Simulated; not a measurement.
## GeSi: geometry relaxation

GeSi (P6₃mc, 4 atoms in the cell), computed with DFT LDA, scalar-relativistic, plane waves, PAW, no spin polarisation.

The structure derives from a Materials Project entry. It belongs to a series of runs on one base structure; here: relaxed again at 7 GPa on a finer mesh. Figures and captions count atoms from 1; the log counts them from 0 in places.

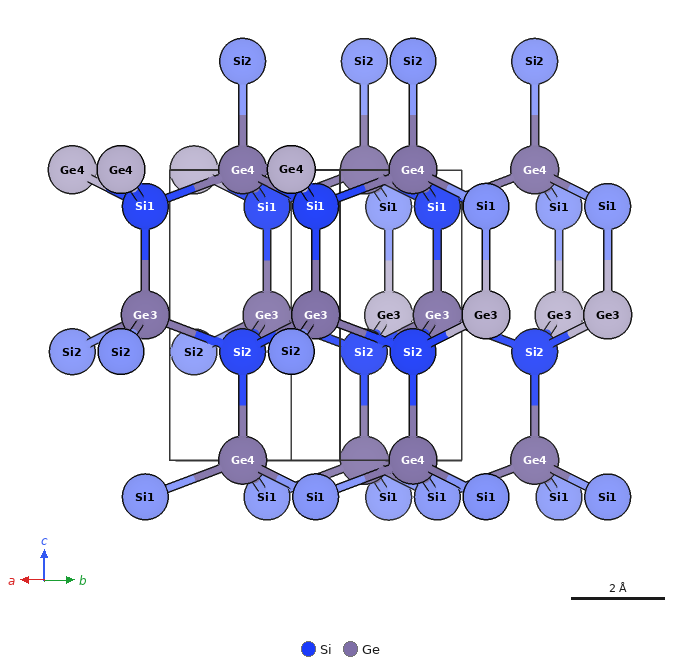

**Figure 1.** The starting structure (ball-and-stick view of the cell of the calculation, repeated 2 × 2 × 1, seen at an oblique angle; neighbours outside the cell are drawn fainter; atoms are numbered from 1 in the order of the input).

### Input
```yaml
crystal:
  lattice:
    - [3.7783651693, 0.0, 0.0]
    - [-1.8891825846, 3.2721602214, 0.0]
    - [0.0, 0.0, 6.2532114744]
  atoms:
    - { symbol: Si, position: [0.6666666667, 0.3333333333, 0.8742072789] }
    - { symbol: Si, position: [0.3333333333, 0.6666666667, 0.3742072789] }
    - { symbol: Ge, position: [0.6666666667, 0.3333333333, 0.5007917211] }
    - { symbol: Ge, position: [0.3333333333, 0.6666666667, 0.0007917211] }
basis:
  ecutwfc: 420
kpoints:
  mp_grid: { grid: [12, 12, 6] }
hamiltonian:
  xc: lda
scf:
  occupations: { method: gaussian, width: 0.01 }
output:
  forces: true
  stress: true
  eigenvalues: true
  write_density: true
  write_potential: true
  elf: true
  volumetric_format: npy
relax:
  adjacent_minimum: "off"
  f_tol: 0.001
  max_steps: 60
  cell: { stress_tol: 0.02, p_target: 7.0 }
```

Launch command:
```bash
dft run input.yaml --threads 1 --pin off --max-ram 3072MiB --backend cpu --events-out ev --progress --plain --runs-dir out
```

### The program's output
```
Engine: dft, x86_64-unknown-linux-gnu
Pseudopotentials: kind: paw
Pseudopotential: Si, paw, valence charge 4, recommended cutoff 420 eV (normal), Si.paw
Pseudopotential: Ge, paw, valence charge 14, recommended cutoff 420 eV (normal), Ge.paw
Functional definition: SPW92
  exchange = slater_x
  correlation = pw_c
Crystal: 4 atoms, lattice volume = 77.311 Å³
Basis set: ecut = 420 eV, 1521 PW (Γ)
Bands: 22, of which v1, the nominal top of the filled ones, is band 18 counted from 1 (17 counted from 0)
Symmetry: 12 space group operations
Space group: P63mc (ITA 186), of the structure as read, at distance tolerance 4.3e-5 Å
k-points: 76 of 864 (time reversal used)
Non-local potential: Si, projectors of the file, l = 0: 2, l = 1: 2, l = 2: 2
Non-local potential: Ge, projectors of the file, l = 0: 2, l = 1: 2, l = 2: 3, l = 3: 1
PAW form: soft (Blöchl's): semilocal exchange-correlation on the pseudo side does not see the compensation charge
PAW frozen core: Si, regenerated for the run's functional, and the local potential with it (the file was generated under x = pbe(κ = 0.804, μ = 0.2195149727645171), c = pbe(β = 0.06672455060314922))
PAW frozen core: Ge, regenerated for the run's functional, and the local potential with it (the file was generated under x = pbe(κ = 0.804, μ = 0.2195149727645171), c = pbe(β = 0.06672455060314922))
PAW one-centre angular grid: Si, 110 points (default); XC on 64 Gauss nodes
PAW one-centre angular grid: Ge, 590 points (default); XC on 64 Gauss nodes
Initial density: superposition of atomic densities (neutral atoms: chi_scale 0, normalization atom), corrected by the library's trained network
Initial wavefunctions: pseudopotential atomic-orbital guess
Functional: x = slater, c = lda
SCF iter   1: F=—  HF=-9648.532082 eV  |F-HF|=—  |Δ(HF+E_count)|=         —  Δρ=4.75e-3  dr2=1.06e-2  ethr=1.77e-3  ⟨swp⟩=6.3  Hψ=8189  notcnv=0
preconditioner: auto → Resta (q_TF=auto, 2.402 Å⁻¹)  ε∞=2.8  [insulator: Δε(μ)=0.225 eV  Ē_g=18.936 eV  σ=0.010 eV  W_gap=1.00  n_scr=22 (ndim 8)  ℏωp=25.3 eV  f_vac=0.003  D(μ)=0.00/eV (n_scr^D=0)  ε∞_Penn≈2.8]
SCF iter   2: F=—  HF=-9648.527128 eV  |F-HF|=—  |Δ(HF+E_count)|=   4.95e-3  Δρ=2.62e-3  dr2=2.90e-3  ethr=2.96e-5  ⟨swp⟩=2.0  Hψ=2580  notcnv=0
SCF iter   3: F=—  HF=-9648.526289 eV  |F-HF|=—  |Δ(HF+E_count)|=   8.39e-4  Δρ=5.25e-4  dr2=9.69e-5  ethr=8.05e-6  ⟨swp⟩=2.0  Hψ=3347  notcnv=0
SCF iter   4: F=—  HF=-9648.526166 eV  |F-HF|=—  |Δ(HF+E_count)|=   1.23e-4  Δρ=1.44e-4  dr2=1.22e-5  ethr=2.69e-7  ⟨swp⟩=2.0  Hψ=2671  notcnv=0
SCF iter   5: F=—  HF=-9648.526163 eV  |F-HF|=—  |Δ(HF+E_count)|=   3.37e-6  Δρ=3.01e-5  dr2=4.64e-7  ethr=3.40e-8  ⟨swp⟩=3.0  Hψ=3040  notcnv=0
SCF iter   6: F=-9648.526163 eV  HF=-9648.526163 eV  |F-HF|=7.73e-9  |Δ(HF+E_count)|=   1.22e-7  Δρ=6.01e-6  dr2=2.46e-8  ethr=2.78e-10  ⟨swp⟩=8.7  Hψ=11332  notcnv=0
SCF 1 converged in 6 iterations: F = -9648.526163 eV  dr2 = 2.46e-8
  greatest PAW one-centre occupation: 0.998 electrons in one spin orbital (limit 2), on the Ge atom at site 2 (counted from 0), in its partial waves of l = 2
relax step   1: F+E_penalty+E_count = -9648.52616294 eV  Δ(F+E_penalty+E_count) = +0.000e0 eV  max|allowed force component| = 7.808e-6 eV/Å  Δτ_max = 0.0000 Å  P = +6.992 GPa  Ω = 77.311 Å³  (6 SCF iters, dr2 threshold 1.00e-7 eV, accepted)
Initial density: handed on by an earlier stage of this run
Initial wavefunctions: pseudopotential atomic-orbital guess (no wavefunctions were taken with the density)
iter 1 solved again at ethr=2.59e-7 eV; its pass at ethr=3.10e-3 eV (dr2=9.31e-5 eV) is discarded
SCF iter   1: F=—  HF=-9648.526165 eV  |F-HF|=—  |Δ(HF+E_count)|=         —  Δρ=6.19e-6  dr2=2.53e-8  ethr=2.59e-7  ⟨swp⟩=2.2  Hψ=12043  notcnv=0
eigensolver tolerance schedule: the retry pair's looser diagonalisation over-reported the residual by 3673.44 of it (diagonalisation noise at 0.44 of the residual, at the tolerance the schedule requests for it); recorded, not acted on — ethr = c·dr2/N_el stays at c = 1.0e-1
preconditioner: auto → Resta (q_TF=auto, 2.402 Å⁻¹)  ε∞=2.8  [insulator: Δε(μ)=0.197 eV  Ē_g=18.917 eV  σ=0.010 eV  W_gap=1.00  n_scr=22 (ndim 8)  ℏωp=25.3 eV  f_vac=0.006  D(μ)=0.00/eV (n_scr^D=0)  ε∞_Penn≈2.8]
SCF iter   2: F=—  HF=-9648.526163 eV  |F-HF|=—  |Δ(HF+E_count)|=   1.97e-6  Δρ=3.69e-6  dr2=9.49e-9  ethr=7.04e-11  ⟨swp⟩=3.1  Hψ=3518  notcnv=0
SCF iter   3: F=—  HF=-9648.526163 eV  |F-HF|=—  |Δ(HF+E_count)|=   5.87e-9  Δρ=2.11e-6  dr2=1.61e-9  ethr=2.64e-11  ⟨swp⟩=2.1  Hψ=2842  notcnv=0
SCF iter   4: F=—  HF=-9648.526163 eV  |F-HF|=—  |Δ(HF+E_count)|=   2.04e-9  Δρ=7.78e-7  dr2=2.39e-10  ethr=4.46e-12  ⟨swp⟩=2.0  Hψ=2821  notcnv=0
SCF iter   5: F=—  HF=-9648.526163 eV  |F-HF|=—  |Δ(HF+E_count)|=  1.18e-10  Δρ=2.55e-7  dr2=2.48e-11  ethr=1.00e-12  ⟨swp⟩=2.0  Hψ=2432  notcnv=0
SCF iter   6: F=-9648.526163 eV  HF=-9648.526163 eV  |F-HF|=3.64e-12  |Δ(HF+E_count)|=  1.09e-11  Δρ=2.58e-8  dr2=4.74e-13  ethr=1.00e-12  ⟨swp⟩=5.0  Hψ=6688  notcnv=0
SCF 2 converged in 6 iterations: F = -9648.526163 eV  dr2 = 4.74e-13
relax step   2: F+E_penalty+E_count = -9648.52616294 eV  Δ(F+E_penalty+E_count) = -1.630e-9 eV  max|allowed force component| = 7.804e-6 eV/Å  Δτ_max = 0.0000 Å  P = +6.992 GPa  Ω = 77.311 Å³  stress off target by 1.05e-2 GPa  SCF on the basis re-selected at this cell (its energy is not comparable with the rows above)  (6 SCF iters)
```

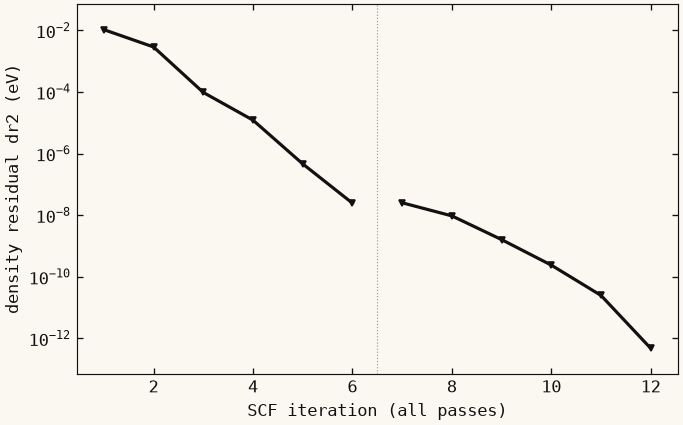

**Figure 2.** Convergence of the self-consistent field: density residual dr2 against the SCF iteration. The dotted lines part the SCF passes of the relaxation: geometry steps, rejected trials and re-solves on a re-selected basis. The passes take 6 and 6 iterations.

```
basis re-selected at this cell: Δ(F+E_penalty+E_count) = -1.630e-9 eV, ΔP = -0.000 GPa vs the last step (what re-selecting the basis moved, of the pressure what is left beyond the Pulay correction that the steps carried, after the strain that the cell walked since its last selection, with what the two solves' SCF thresholds leave and, on support functions, any second-order correction that the steps lacked; it is no measure of the basis error at this ecutwfc). This SCF's stress stands 1.05e-2 GPa from its target on what of the cell is left free (relax.cell.stress_tol is 2.00e-2 GPa) and its largest allowed force component is 7.80e-6 eV/Å (relax.f_tol is 1.00e-3 eV/Å): within both
SCF converged after 6 iterations
Free energy (F): -9648.526163 eV
Harris-Foulkes:  -9648.526163 eV  (|F-HF|=3.64e-12)
Internal energy: -9648.526163 eV  (E = F + TS)
E sigma→0 (E₀):  -9648.526163 eV
Fermi energy:    8.808248 eV
--- Per-component energies (eV) ---
  E_band       = -277.609622
  E_kinetic    = 311.120889
  E_local      = -5177.893365  (includes V_loc(G=0)·N_el)
  E_nonlocal   = 900.486836
  E_hartree    = 2280.261288
  E_xc         = -263.230070
  E_vxc        = -228.655978  (∫ρ·V_xc dr)
  E_paw        = -4856.784034  (= ΣΔE_a)
  E_vpaw       = -643.191187  (= ΣTr[D̂ρ^β])
  E_aug_tail   = 0.000615  (compensation charges beyond the density's cutoff)
  E_ewald      = -2846.473635
  E_core_change = 3.985314  (= ΣΔE_core)
  E_smearing   = -0.000000  (= −TS)
  E_closure    = -0.000000  (closes the sum)
  Σ components = -9648.526163   (vs F -9648.526163, Δ=0.00e0)
--- Forces (eV/Å), atoms counted from 1 ---
  atom   1  Si    -0.00000000    -0.00000000    -0.00000783
  atom   2  Si     0.00000000     0.00000000    -0.00000783
  atom   3  Ge    -0.00000000    -0.00000000     0.00000778
  atom   4  Ge    -0.00000000    -0.00000000     0.00000778
  max |Σ_I F_I| component: 8.69e-8 eV/Å
--- Stress (GPa, compression-positive) ---
        6.989458      -0.000000      -0.000000
       -0.000000       6.989458       0.000000
       -0.000000       0.000000       6.997009
  P = ⅓ Tr σ = 6.9920 GPa (69.920 kbar)
--- Band table (eV; the first three rows and the last of 76) ---
  k-point 0: bands = ["-16.1000", "-16.0999", "-16.0956", "-16.0956", "-16.0917", "-16.0917", "-16.0617", "-16.0617", "-16.0560", "-16.0560", "-4.7234", "-2.3430", "0.6712", "6.9760", "6.9760", "8.3100", "8.7099", "8.7099", "9.3522", "10.7039", "10.7039", "10.7449"]
  k-point 1: bands = ["-16.1000", "-16.0999", "-16.0953", "-16.0953", "-16.0920", "-16.0920", "-16.0613", "-16.0613", "-16.0563", "-16.0563", "-4.6293", "-2.6736", "1.1876", "7.0546", "7.0546", "7.2406", "8.5128", "8.5128", "9.4470", "10.8821", "10.8821", "11.3144"]
  k-point 2: bands = ["-16.0999", "-16.0999", "-16.0947", "-16.0947", "-16.0928", "-16.0928", "-16.0602", "-16.0602", "-16.0573", "-16.0573", "-4.3500", "-3.3035", "2.3700", "5.5372", "7.2843", "7.2843", "8.0880", "8.0880", "9.7281", "10.7635", "11.2926", "11.2926"]
  k-point 75: bands = ["-16.0999", "-16.0999", "-16.0881", "-16.0881", "-16.0864", "-16.0864", "-16.0584", "-16.0584", "-16.0582", "-16.0582", "-1.1970", "-1.1970", "0.5438", "0.5438", "3.6652", "3.6652", "6.3822", "6.3822", "10.0871", "10.0871", "12.3167", "12.3167"]
--- Relaxed structure (1 steps of the walk, 1 accepted, 1 SCFs on fresh bases) ---
  F+E_penalty+E_count = -9648.52616294 eV   max|allowed force component| = 7.804e-6 eV/Å   (the final SCF, on the basis selected at the relaxed cell)
  cell:  # Å, volume = 77.3111 Å³
    - [3.7783651693068756, -2.886750672699857e-11, 0.0]
    - [-1.8891825846284378, 3.2721602214084795, 0.0]
    - [0.0, 0.0, 6.2532114744]
  atoms:
    - { symbol: Si, position: [0.6666666666666667, 0.33333333333333337, 0.8742072789000002] }
    - { symbol: Si, position: [0.33333333333333337, 0.6666666666666667, 0.37420727890000005] }
    - { symbol: Ge, position: [0.6666666666666667, 0.33333333333333337, 0.5007917211000001] }
    - { symbol: Ge, position: [0.33333333333333337, 0.6666666666666667, 0.0007917211000000003] }
```

### Trajectory as extended XYZ (Å, eV, eV/Å), 2 frames, from step=1 to step=2
```
4
Lattice="3.7784 0.0000 0.0000 -1.8892 3.2722 0.0000 0.0000 0.0000 6.2532" Properties=species:S:1:pos:R:3:forces:R:3 step=1 energy=-9648.52616 pressure_GPa=6.99
Si    1.8892    1.0907    5.4666    0.0000   0.0000   0.0000
Si    0.0000    2.1814    2.3400    0.0000   0.0000   0.0000
Ge    1.8892    1.0907    3.1316    0.0000   0.0000   0.0000
Ge    0.0000    2.1814    0.0050    0.0000   0.0000   0.0000
4
Lattice="3.7784 0.0000 0.0000 -1.8892 3.2722 0.0000 0.0000 0.0000 6.2532" Properties=species:S:1:pos:R:3:forces:R:3 step=2 energy=-9648.52616 pressure_GPa=6.99
Si    1.8892    1.0907    5.4666    0.0000   0.0000   0.0000
Si    0.0000    2.1814    2.3400    0.0000   0.0000   0.0000
Ge    1.8892    1.0907    3.1316    0.0000   0.0000   0.0000
Ge    0.0000    2.1814    0.0050    0.0000   0.0000   0.0000
```

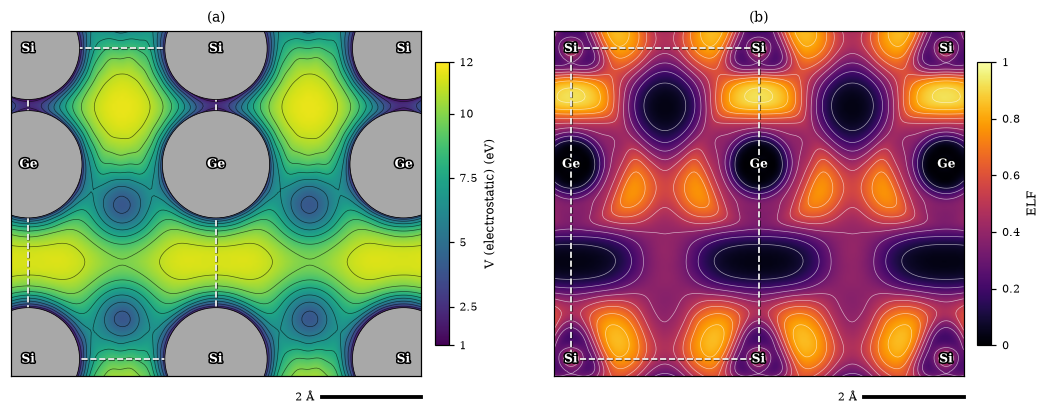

**Figure 3.** (a) electrostatic potential energy of an electron; (b) ELF on the (010) plane of the conventional cell. Grey discs, where drawn, cover atomic cores. Atoms in the plane: Si and Ge. Outside the cores the potential energy rises away from the atoms and is highest about 2.2 Å from the nearest atoms; outside the discs it spans about 10 eV, and its zero is arbitrary. In a PAW calculation such maps are meaningful between the atoms, not at the nuclei.

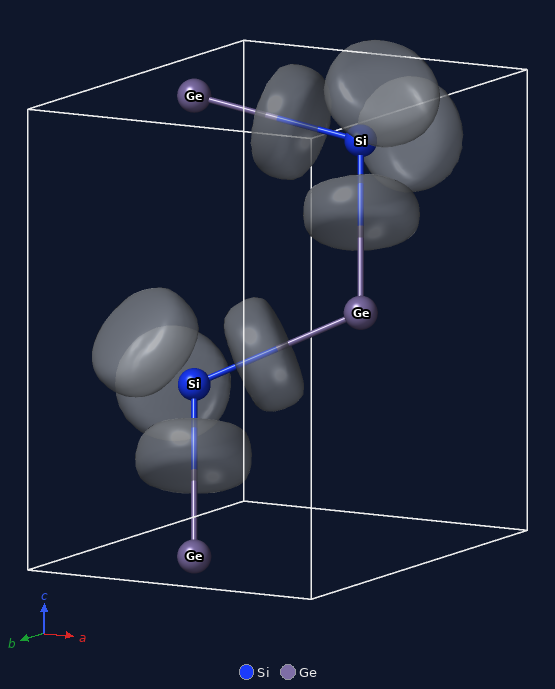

**Figure 4.** Isosurface of the ELF at 0.7 (grey), seen at an oblique angle. Core shells and regions of very low density are left out. Sticks mark near contacts. The outline is the cell set on symmetry axes. The ELF exceeds this value in eight regions between bonded Ge–Si atoms (shared pairs), counted in one cell of 4 atoms. Along the contacts the grid gives the following. Si–Ge (2.32 Å): the ELF peaks at about 0.90 between the atoms (localised, shared-pair bonding).

### Key numbers

- outcome: converged
- space group (tolerance 0.01 Å): P6₃mc (186)
- electrons treated: 36
- free energy: −9648.5262 eV
- Fermi energy: 8.808 eV
- gap on the k-point mesh: 0.20 eV
- pressure: 6.99 GPa
- final volume: 77.31 Å³
- largest force (length of the vector) at the end: under 0.001 eV/Å
- final cell: a = 3.778 Å, b = 3.778 Å, c = 6.253 Å, α = 90.00°, β = 90.00°, γ = 120.00°
- hardware: 1 thread of Intel Xeon (Granite Rapids), 192 GiB of memory available, shared host
- wall time: 13 s
- peak memory: 0.44 GiB

### Remarks

The cell was relaxed to the target pressure of the input; what is minimised is then the enthalpy E + pV.
